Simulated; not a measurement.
# Bands by layer and vacuum level of the (100) face of CsCl-type AlCo (8-atom slab), part 4 of 4

Aim: the bands that angle-resolved photoemission would see on the (100) face of CsCl-type AlCo (8-atom slab), and the vacuum level.

DFT, PBE, plane-wave PAW, default files, scalar-relativistic.

So far, work function, upper face (eV): step 3 (relaxing the atoms) 3.80.

**4. Bands by layer (continued)**

How the area divides among the shells (%):

| shell | 21.2 eV | 40.8 eV | 1486.7 eV | 8047.8 eV |
| --- | --- | --- | --- | --- |
| Al 3s | 12.4 | 9.7 | 12.1 | 38.0 |
| Al 3p | 3.4 | 9.4 | 2.1 | 0.9 |
| Co 4s | 1.1 | 0.6 | 5.3 | 40.4 |
| Co 3d | 82.2 | 80.3 | 80.0 | 19.9 |

Regions along c: top from 15.9 to 22.0 Å, middle from 10.9 to 15.1 Å, bottom from 4.0 to 10.1 Å.

The largest force component on a free atom is 0.023 eV/Å, so the atoms are at rest for these settings too. At the Fermi level the DOS is 5.46 states/eV a cell, and on the broadened curves Co 3d holds 72 % of the total there.

**5. Core holes**

System of this step: AlCo. The cell holds 32 atoms: 16 Al and 16 Co. Cell: a = 5.639 Å, b = 5.639 Å, c = 25.868 Å, α = 90.0°, β = 90.0°, γ = 90.0°. It derives from AlCo. How the cell was made: stoichiometric; faces unlike. Regions: L1, 4 atoms (4 Al); L2, 4 atoms (4 Co); L3, 4 atoms (4 Al); mid, 8 atoms (4 Co and 4 Al); rest, 12 atoms (8 Co and 4 Al). Vacuum lies along c.

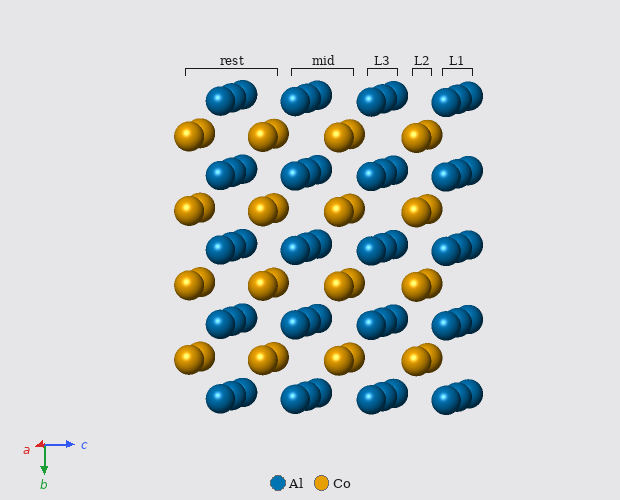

The cell of this step (aluminium blue, cobalt orange). 1×2×1 cells are drawn. Some periodic images of atoms are drawn too.

Core levels are what XPS measures. Each chosen atom gets a core hole in a self-consistent pass of its own, in a cell repeated 2×2×1 to part the hole from its images.

input.yaml reads:

```yaml
crystal:
  lattice:
    - [5.63880642, 0.0, 0.0]
    - [0.0, 5.63880642, 0.0]
    - [0.0, 0.0, 25.867911235]
  atoms:
    - { symbol: Al, position: [0.5, 0.5, 0.6977086677] }
    - { symbol: Al, position: [0.5, 1.0, 0.6977086677] }
    - { symbol: Al, position: [1.0, 0.5, 0.6977086677] }
    - { symbol: Al, position: [1.0, 1.0, 0.6977086677] }
    - { symbol: Co, position: [0.25, 0.25, 0.6454250234], spin: 2.0 }
    - { symbol: Co, position: [0.25, 0.75, 0.6454250234], spin: 2.0 }
    - { symbol: Co, position: [0.75, 0.25, 0.6454250234], spin: 2.0 }
    - { symbol: Co, position: [0.75, 0.75, 0.6454250234], spin: 2.0 }
    - { symbol: Al, position: [0.5, 0.5, 0.5869857904] }
    - { symbol: Al, position: [0.5, 1.0, 0.5869857904] }
    - { symbol: Al, position: [1.0, 0.5, 0.5869857904] }
    - { symbol: Al, position: [1.0, 1.0, 0.5869857904] }
    - { symbol: Co, position: [0.25, 0.25, 0.5307489565], spin: 2.0 }
    - { symbol: Co, position: [0.25, 0.75, 0.5307489565], spin: 2.0 }
    - { symbol: Co, position: [0.75, 0.25, 0.5307489565], spin: 2.0 }
    - { symbol: Co, position: [0.75, 0.75, 0.5307489565], spin: 2.0 }
    - { symbol: Al, position: [0.5, 0.5, 0.4744258513] }
    - { symbol: Al, position: [0.5, 1.0, 0.4744258513] }
    - { symbol: Al, position: [1.0, 0.5, 0.4744258513] }
    - { symbol: Al, position: [1.0, 1.0, 0.4744258513] }
    - { symbol: Co, position: [0.25, 0.25, 0.418255773], spin: 2.0 }
    - { symbol: Co, position: [0.25, 0.75, 0.418255773], spin: 2.0 }
    - { symbol: Co, position: [0.75, 0.25, 0.418255773], spin: 2.0 }
    - { symbol: Co, position: [0.75, 0.75, 0.418255773], spin: 2.0 }
    - { symbol: Al, position: [0.5, 0.5, 0.363759622] }
    - { symbol: Al, position: [0.5, 1.0, 0.363759622] }
    - { symbol: Al, position: [1.0, 0.5, 0.363759622] }
    - { symbol: Al, position: [1.0, 1.0, 0.363759622] }
    - { symbol: Co, position: [0.25, 0.25, 0.30926347], spin: 2.0 }
    - { symbol: Co, position: [0.25, 0.75, 0.30926347], spin: 2.0 }
    - { symbol: Co, position: [0.75, 0.25, 0.30926347], spin: 2.0 }
    - { symbol: Co, position: [0.75, 0.75, 0.30926347], spin: 2.0 }
magnetization:
  spin_polarized: true
kpoints:
  mp_grid: { grid: [8, 8, 1] }
scf:
  occupations: { method: fermi_dirac, width: 0.05 }
  n_extra_bands: 8
hamiltonian:
  xc: pbe
  pseudopotentials: { kind: paw }
output:
  forces: true
  write_potential: true
  volumetric_format: []
  core_levels: { shells: { Co: "2p", Al: "2p" }, counted_from: fermi_level }
efield:
  axis: 3
  dipole_correction: true
```

On the command line:

```sh
$ dft run input.yaml --threads 4 --pin off --max-ram 12288MiB --backend cpu --events-out ev --progress --plain --runs-dir out
```

Numbers of over 12 decimals in the logs are rounded to 6 here.

The program printed:

```text
Error: inconsistent input (scf.n_extra_bands): n_bands = 168 cannot host the net starting moment |Σ_I m_I| = 32.0000 μB: with N_el = 320 the majority spin channel must hold (N_el + |M|)/2 = 176.0000 electrons at no more than one per band — at least 176 bands (168 bands cap the reachable moment at 2·n_bands − N_el = 16.0000 μB); raise scf.n_extra_bands until at least 176 bands are solved (omitted, it auto-derives to 212) or lower the seeds (crystal.atoms[].spin / magnetization.per_species / magnetization.initial_magnetization)
```

Elapsed: 0.1 s, on 4 threads of Intel Xeon Platinum 8259CL at 2.50GHz (Skylake/Cascade Lake), shared host; peak memory 0.091 GiB.

The run ended with an error.

The program's message: “Error: inconsistent input (scf.n_extra_bands): n_bands = 168 cannot host the net starting moment |Σ_I m_I| = 32.0000 μB: with N_el = 320 the majority spin channel must hold (N_el + |M|)/2 = 176.0000 e …”

**6. Constant-energy maps**

System of this step: AlCo. The cell holds 8 atoms: 4 Al and 4 Co. Cell: a = 2.819 Å, b = 2.819 Å, c = 25.868 Å, α = 90.0°, β = 90.0°, γ = 90.0°. It derives from AlCo. How the cell was made: stoichiometric; faces unlike. Regions: L1, 1 atom (1 Al); L2, 1 atom (1 Co); L3, 1 atom (1 Al); mid, 2 atoms (1 Co and 1 Al); rest, 3 atoms (2 Co and 1 Al). Vacuum lies along c.

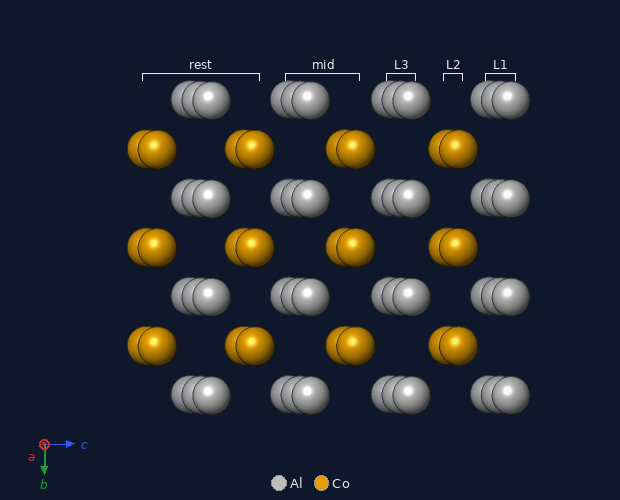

The cell of this step (aluminium light grey, cobalt orange). 2×3×1 cells are drawn. Some periodic images of atoms are drawn too.

Analysers record intensity over the zone at fixed energy, so the same weights are taken on a square grid of wave vectors.

input.yaml reads:

```yaml
crystal:
  lattice:
    - [2.81940321, 0.0, 0.0]
    - [0.0, 2.81940321, 0.0]
    - [0.0, 0.0, 25.867911235]
  atoms:
    - { symbol: Al, position: [1.0, 1.0, 0.6977086677] }
    - { symbol: Co, position: [0.5, 0.5, 0.6454250234], spin: 2.0 }
    - { symbol: Al, position: [1.0, 1.0, 0.5869857904] }
    - { symbol: Co, position: [0.5, 0.5, 0.5307489565], spin: 2.0 }
    - { symbol: Al, position: [1.0, 1.0, 0.4744258513] }
    - { symbol: Co, position: [0.5, 0.5, 0.418255773], spin: 2.0 }
    - { symbol: Al, position: [1.0, 1.0, 0.363759622] }
    - { symbol: Co, position: [0.5, 0.5, 0.30926347], spin: 2.0 }
magnetization:
  spin_polarized: true
kpoints:
  mp_grid: { grid: [14, 14, 1] }
scf:
  occupations: { method: fermi_dirac, width: 0.05 }
  n_extra_bands: 8
hamiltonian:
  xc: pbe
  pseudopotentials: { kind: paw }
output:
  forces: true
  write_potential: true
  volumetric_format: []
  eigenstates:
    kpoints:
      - [0.3798663, 0.3798663, 0.0]
      - [0.4418796, 0.3798663, 0.0]
      - [-0.496107, 0.3798663, 0.0]
      - [-0.4340936, 0.3798663, 0.0]
      - [-0.3720802, 0.3798663, 0.0]
      - [-0.3100669, 0.3798663, 0.0]
      # [... 58 more points ...]
      - [0.0, -0.0620134, 0.0]
      - [0.0, 0.0, 0.0]
    e_range: [-3.0, 1.5]
    unfold:
      supercell_matrix: [[1, 0, 0], [0, 1, 0], [0, 0, 1]]
      layers:
        axis: 3
        edges: [0.154632, 0.391008, 0.421982, 0.58499, 0.616204, 0.85234]
efield:
  axis: 3
  dipole_correction: true
```

The program printed:

```text
[...]
Crystal: 8 atoms, lattice volume = 205.625 Å³
Basis set: ecut = 420 eV, 4067 PW (Γ), exchange–correlation on 40×40×360 points (8 copies of the dense FFT grid, shifted against one another)
Bands: 48, of which v1, the nominal top of the filled ones, is band 40 counted from 1 (39 counted from 0)
Symmetry: 8 space group operations
k-points: 36 of 196
[...]
Starting moments: Σ|m| = 8 μB on 4 of 8 sites
[...]
SCF iter   1: F=—  HF=-22652.429642 eV  |F-HF|=—  |Δ(HF+E_count)|=         —  Δρ=7.66e-2 (↑7.66e-2 ↓6.85e-2)  dr2=2.31e1  dr2_m=9.19e0  M=3.445 μB ∫|m|=4.357 μB  β_m=0.53  ethr=3.10e-3  p=0.000 e·Å  D=2.02e-6 V/Å  ΔV_dip=-0.00 eV  dr2_dipole=3.81e-1  V_vac-E_F(+/−)=7.73/7.73 eV  ⟨swp⟩=10.7  Hψ=19241  notcnv=0
[...]
SCF iter  20: F=-22656.472299 eV  HF=-22656.472299 eV  |F-HF|=6.29e-9  |Δ(HF+E_count)|=   3.56e-9  Δρ=1.44e-6 (↑9.98e-7 ↓1.44e-6)  dr2=7.36e-9  dr2_m=6.27e-10  M=2.060 μB ∫|m|=2.451 μB  ethr=4.17e-11  p=0.031 e·Å  D=2.73e-2 V/Å  ΔV_dip=-0.71 eV  dr2_dipole=5.36e-10  V_vac-E_F(+/−)=3.78/4.49 eV  ⟨swp⟩=16.7  Hψ=27364  notcnv=0
SCF 1 converged in 20 iterations: F = -22656.472299 eV  dr2 = 7.36e-9
[...]
SCF iter   1: F=—  HF=-22652.474065 eV  |F-HF|=—  |Δ(HF+E_count)|=         —  Δρ=7.37e-2 (↑7.37e-2 ↓7.34e-2)  dr2=2.32e1  dr2_m=9.43e0  M=2.672 μB ∫|m|=4.220 μB  β_m=0.90  ethr=3.10e-3  p=0.000 e·Å  D=2.02e-6 V/Å  ΔV_dip=-0.00 eV  dr2_dipole=5.81e-1  V_vac-E_F(+/−)=7.70/7.70 eV  ⟨swp⟩=12.2  Hψ=18228  notcnv=0  defer=2
[...]
SCF iter   4: F=—  HF=-22656.114895 eV  |F-HF|=—  |Δ(HF+E_count)|=   6.11e-1  Δρ=1.47e-2 (↑1.13e-2 ↓1.47e-2)  dr2=7.57e-1  dr2_m=2.70e-1  M=1.537 μB ∫|m|=2.330 μB  β_m=0.82  ethr=3.10e-3  p=0.055 e·Å  D=4.80e-2 V/Å  ΔV_dip=-1.24 eV  dr2_dipole=1.06e-2  V_vac-E_F(+/−)=3.38/4.62 eV  ⟨swp⟩=3.6  Hψ=4657  notcnv=0  defer=51
[...]
SCF converged after 20 iterations
Magnetization: 2.0597 μB (41.0299 up, 38.9701 down)
Absolute magnetization: 2.4606 μB (∫|ρ↑−ρ↓|, with the PAW one-centre terms)
[...]
Per-site moments (μB) at R_I (Å): [(0.012696, 0.993747), (0.460826, 0.993747), (-0.011541, 1.018028), (0.138838, 1.018028), (-0.00729393, 1.017608), (0.108989, 1.007191), (-0.030936, 1.007191), (1.331225, 1.007191)]
Free energy (F): -22656.472299 eV
[...]
Internal energy: -22656.426708 eV  (E = F + TS)
E sigma→0 (E₀):  -22656.449504 eV
Entropy (-TS):   -0.045591 eV (-5.699 meV/atom)
Fermi energy:    4.324115 eV
Dipole field:    D = 0.027292 V/Å  (p = 0.031014 e·Å, saw-weighted, corrected)
Work function:   Φ+ = 3.7801 eV   Φ− = 4.4862 eV
[...]
--- Forces (eV/Å), atoms counted from 1 ---
  atom   1  Al    -0.00000000     0.00000000    -0.01854603
  atom   2  Co    -0.00000000     0.00000000     0.00064944
  atom   3  Al    -0.00000000     0.00000000     0.00469583
  atom   4  Co     0.00000000     0.00000000    -0.00075868
  atom   5  Al    -0.00000000     0.00000000     0.02257628
  atom   6  Co    -0.00000000     0.00000000     0.61373693
  atom   7  Al    -0.00000000     0.00000000    -0.26018651
  atom   8  Co     0.00000000     0.00000000    -0.36219992
  max |Σ_I F_I| component: 3.27e-5 eV/Å
--- Band table (eV; the first three rows and the last of 72) ---
  k-point 0 ↑: bands = [... 36 lower, 3.3844, 3.4802, 3.4802, 3.6249, 3.6416, 3.6710, 4.7687, 6.1419, ... 4 higher]
  k-point 1 ↑: bands = [... 36 lower, 3.3440, 3.4261, 3.4860, 3.5761, 3.6252, 3.6897, 4.8385, 6.2412, ... 4 higher]
  k-point 2 ↑: bands = [... 36 lower, 3.2509, 3.4424, 3.4955, 3.5099, 3.5395, 3.8094, 5.0310, 6.4966, ... 4 higher]
  k-point 35 ↓: bands = [... 36 lower, 4.3422, 4.5126, 4.6819, 5.1281, 5.4647, 5.4647, 6.8793, 7.0772, ... 4 higher]
```

It took 73 s on 4 threads; peak memory 1 GiB; 4.7 min of CPU time.

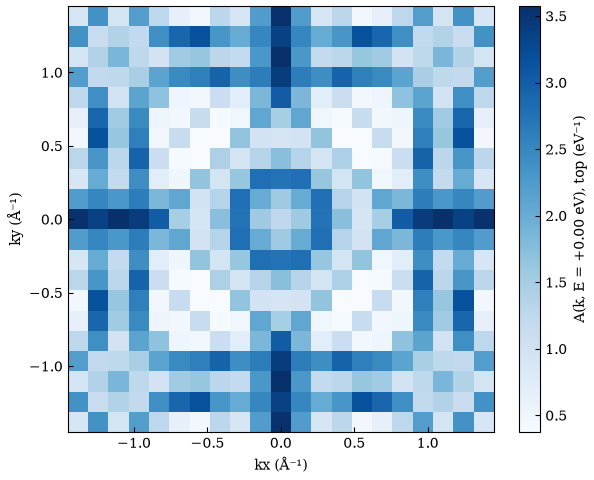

A(k, E = +0.00 eV), top over kx and ky. Zero: Fermi level; centre [0, 0, 0]; axes [1, 0, 0], [0, 1, 0].

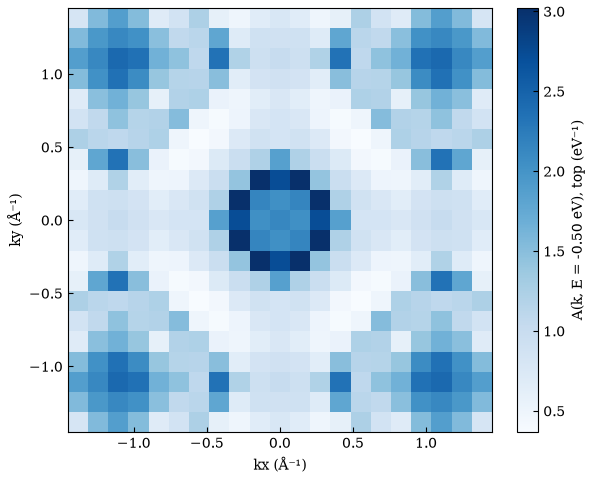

A(k, E = -0.50 eV), top over kx and ky. Zero: Fermi level; centre [0, 0, 0]; axes [1, 0, 0], [0, 1, 0].

Levels are drawn here with a half width of 0.1 eV, so heights of A(k,E) don't compare between steps with other widths.

In the map at +0.00 eV the intensity peaks 1.11 Å⁻¹ from the map's centre (the map runs past the first zone), and 73 % of the points pass 30 % of that peak; the grid step of 0.14 Å⁻¹ is coarse against sharp contours.

**7. Other settings: basis.xc_grid = 3**

This step: DFT, PBE, plane-wave PAW, default files, scalar-relativistic; changed: basis.xc_grid = 3.

Some settings are changed to see whether the read-outs move.

input.yaml, the sections that differ from step 6:

```yaml
output:
  forces: true
  write_potential: true
  volumetric_format: []
  dos:
    projected: true
    de: 0.05
    e_range: [-30, 12]
    method: { smearing: { sigma: 0.15, scheme: gaussian } }
basis:
  xc_grid: 3
# crystal, magnetization, kpoints, scf, hamiltonian, efield: as in step 6
```

The program printed:

```text
[...]
Crystal: 8 atoms, lattice volume = 205.625 Å³
Basis set: ecut = 420 eV, 4067 PW (Γ), exchange–correlation on 60×60×540 points (27 copies of the dense FFT grid, shifted against one another)
Bands: 48, of which v1, the nominal top of the filled ones, is band 40 counted from 1 (39 counted from 0)
Symmetry: 8 space group operations
k-points: 36 of 196
[...]
Starting moments: Σ|m| = 8 μB on 4 of 8 sites
[...]
SCF iter   1: F=—  HF=-22652.429645 eV  |F-HF|=—  |Δ(HF+E_count)|=         —  Δρ=7.66e-2 (↑7.66e-2 ↓6.85e-2)  dr2=2.31e1  dr2_m=9.19e0  M=3.445 μB ∫|m|=4.357 μB  β_m=0.53  ethr=3.10e-3  p=0.000 e·Å  D=2.02e-6 V/Å  ΔV_dip=-0.00 eV  dr2_dipole=3.81e-1  V_vac-E_F(+/−)=7.73/7.73 eV  ⟨swp⟩=10.7  Hψ=19233  notcnv=0
[...]
SCF iter  20: F=-22656.472314 eV  HF=-22656.472314 eV  |F-HF|=6.33e-9  |Δ(HF+E_count)|=   3.40e-9  Δρ=1.44e-6 (↑9.68e-7 ↓1.44e-6)  dr2=7.36e-9  dr2_m=7.04e-10  M=2.060 μB ∫|m|=2.451 μB  ethr=4.23e-11  p=0.031 e·Å  D=2.73e-2 V/Å  ΔV_dip=-0.71 eV  dr2_dipole=8.19e-10  V_vac-E_F(+/−)=3.78/4.49 eV  ⟨swp⟩=16.6  Hψ=27305  notcnv=0
SCF 1 converged in 20 iterations: F = -22656.472314 eV  dr2 = 7.36e-9
[...]
SCF iter   1: F=—  HF=-22652.474080 eV  |F-HF|=—  |Δ(HF+E_count)|=         —  Δρ=7.37e-2 (↑7.37e-2 ↓7.34e-2)  dr2=2.32e1  dr2_m=9.43e0  M=2.672 μB ∫|m|=4.220 μB  β_m=0.90  ethr=3.10e-3  p=0.000 e·Å  D=2.02e-6 V/Å  ΔV_dip=-0.00 eV  dr2_dipole=5.81e-1  V_vac-E_F(+/−)=7.70/7.70 eV  ⟨swp⟩=12.2  Hψ=18228  notcnv=0  defer=2
[...]
SCF iter   4: F=—  HF=-22656.114913 eV  |F-HF|=—  |Δ(HF+E_count)|=   6.11e-1  Δρ=1.47e-2 (↑1.13e-2 ↓1.47e-2)  dr2=7.57e-1  dr2_m=2.70e-1  M=1.537 μB ∫|m|=2.330 μB  β_m=0.82  ethr=3.10e-3  p=0.055 e·Å  D=4.80e-2 V/Å  ΔV_dip=-1.24 eV  dr2_dipole=1.06e-2  V_vac-E_F(+/−)=3.38/4.62 eV  ⟨swp⟩=3.6  Hψ=4656  notcnv=0  defer=51
[...]
SCF converged after 20 iterations
Magnetization: 2.0597 μB (41.0299 up, 38.9701 down)
Absolute magnetization: 2.4606 μB (∫|ρ↑−ρ↓|, with the PAW one-centre terms)
[...]
Per-site moments (μB) at R_I (Å): [(0.012695, 0.993747), (0.460825, 0.993747), (-0.011541, 1.018028), (0.138838, 1.018028), (-0.00729395, 1.017608), (0.108989, 1.007191), (-0.030936, 1.007191), (1.331224, 1.007191)]
Free energy (F): -22656.472314 eV
[...]
Internal energy: -22656.426723 eV  (E = F + TS)
E sigma→0 (E₀):  -22656.449518 eV
Entropy (-TS):   -0.045591 eV (-5.699 meV/atom)
Fermi energy:    4.324114 eV
Dipole field:    D = 0.027300 V/Å  (p = 0.031022 e·Å, saw-weighted, corrected)
Work function:   Φ+ = 3.7801 eV   Φ− = 4.4863 eV
[...]
--- Forces (eV/Å), atoms counted from 1 ---
  atom   1  Al    -0.00000000     0.00000000    -0.01854508
  atom   2  Co    -0.00000000     0.00000000     0.00065142
  atom   3  Al     0.00000000     0.00000000     0.00469343
  atom   4  Co    -0.00000000     0.00000000    -0.00075963
  atom   5  Al    -0.00000000     0.00000000     0.02257839
  atom   6  Co     0.00000000     0.00000000     0.61373653
  atom   7  Al     0.00000000     0.00000000    -0.26018840
  atom   8  Co     0.00000000     0.00000000    -0.36220214
  max |Σ_I F_I| component: 3.55e-5 eV/Å
--- Band table (eV; the first three rows and the last of 72) ---
  k-point 0 ↑: bands = [... 36 lower, 3.3844, 3.4802, 3.4802, 3.6249, 3.6416, 3.6710, 4.7687, 6.1419, ... 4 higher]
  k-point 1 ↑: bands = [... 36 lower, 3.3440, 3.4261, 3.4860, 3.5761, 3.6252, 3.6897, 4.8385, 6.2412, ... 4 higher]
  k-point 2 ↑: bands = [... 36 lower, 3.2509, 3.4424, 3.4955, 3.5099, 3.5395, 3.8094, 5.0310, 6.4966, ... 4 higher]
  k-point 35 ↓: bands = [... 36 lower, 4.3422, 4.5126, 4.6819, 5.1281, 5.4647, 5.4647, 6.8793, 7.0772, ... 4 higher]
```

It took 49 s on 4 threads; peak memory 0.95 GiB.

The DOS has structure finer than the step of the table below, so its rows give means over 1 eV, whole bins alone (the curve runs from -12.6 to 2.48 eV). Peaks (eV: height): total -1.3: 20.3; Co 3d -1.3: 18.8; Al 3p -3.3: 2.46, 0.5: 1.43; Al 3s -7.4: 0.679, -6.8: 0.777, -5.8: 0.829, -5.3: 0.917; Co 4s -9.9: 0.285, -8.5: 0.329, -3.3: 0.334, -1.5: 0.356.

* holds the states left over by the projection beside any projected weight of its own. The DOS by E, zero at the Fermi level; means over each step; values in states/eV/cell:

| E (eV) | total | Co 3d | Al 3p | Al 3s | Co 4s | Co 4p* |
| --- | --- | --- | --- | --- | --- | --- |
| -12 | 0 | 0 | 0 | 0 | 0 | 0 |
| -11 | 0.0989 | 4.3e-5 | 0.0108 | 0.0386 | 0.0492 | 2.2e-4 |
| -10 | 0.550 | 0.00174 | 0.138 | 0.197 | 0.210 | 0.00279 |
| -9 | 0.846 | 0.0101 | 0.304 | 0.293 | 0.231 | 0.00747 |
| -8 | 1.15 | 0.0355 | 0.476 | 0.393 | 0.229 | 0.0138 |
| -7 | 1.63 | 0.112 | 0.646 | 0.651 | 0.201 | 0.0252 |
| -6 | 2.02 | 0.355 | 0.773 | 0.719 | 0.145 | 0.0311 |
| -5 | 2.56 | 0.817 | 0.921 | 0.634 | 0.158 | 0.0322 |
| -4 | 3.50 | 1.53 | 1.34 | 0.328 | 0.244 | 0.0507 |
| -3 | 8.04 | 5.46 | 2.09 | 0.173 | 0.174 | 0.145 |
| -2 | 10.4 | 8.90 | 1.00 | 0.0522 | 0.222 | 0.195 |
| -1 | 14.5 | 13.1 | 0.764 | 0.0740 | 0.222 | 0.281 |
| 0 | 5.72 | 4.21 | 1.01 | 0.159 | 0.202 | 0.146 |
| 1 | 4.18 | 2.20 | 1.31 | 0.270 | 0.204 | 0.188 |

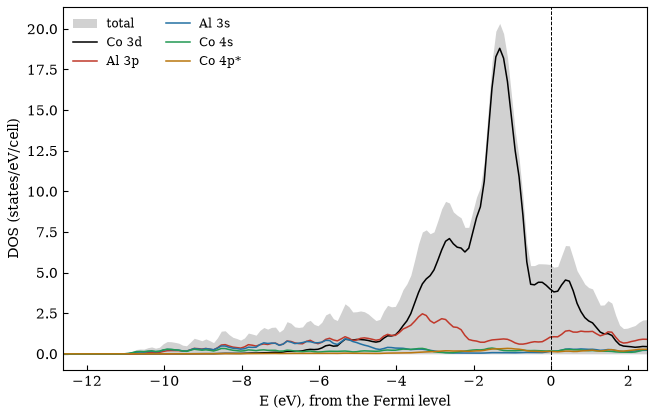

DOS, plotted against E.

The work function move by 0.00 eV at most against the base run, so this change doesn't matter for them.

**8. Outcome**

```
work function                                                                : 3.78 eV (other face 4.49 eV)
Co 3d centre of the filled part above −10 eV, from the plotted curve, middle : -1.97 eV
```

What this shows: The Fermi level of the (100) face of CsCl-type AlCo (8-atom slab) lies 3.78 eV (other face 4.49 eV) below the vacuum. Only the strongest levels a point were stored, too few to count surface states. At 21.2 eV the valence spectrum has its highest listed peak within 10.8 eV at 1.4 eV (Co 3d). At 1486.7 eV the valence spectrum has its highest listed peak within 12.2 eV at 1.4 eV (Co 3d). The shell named is the one with most of the intensity, cross sections included, not always the one with most states there. In the main run, from 1486.7 eV towards hard X-rays the Co 4s share grows by 35 points, as its cross section falls more slowly with photon energy than those of the shells it gains on. The state is magnetic, reached from one typed start. The structure comes from a computed Materials Project entry, not from a measurement. Small or evenly spaced maxima in the DOS and spectra can be ripples of the k-mesh or the slab's few quantum-well levels. The slab's own atoms span 10.0 Å, so bulk bands appear as a few quantum-well levels, and states of the two faces can mix.

[Logs are printed without paths, hosts, clocks, repeated set-up lines and the standing remarks that a program may print on its own settings, such as how far it seeks lower states.]

[Hosts, paths, dates, database ids (printed as entryN), source tags and the programs' standing remarks are cut or masked in the printed files.]

[Maps of the electrostatic potential energy from the program leave out the sawtooth potential of an applied field or a dipole correction, so their vacuum need not be flat; work functions include it.]
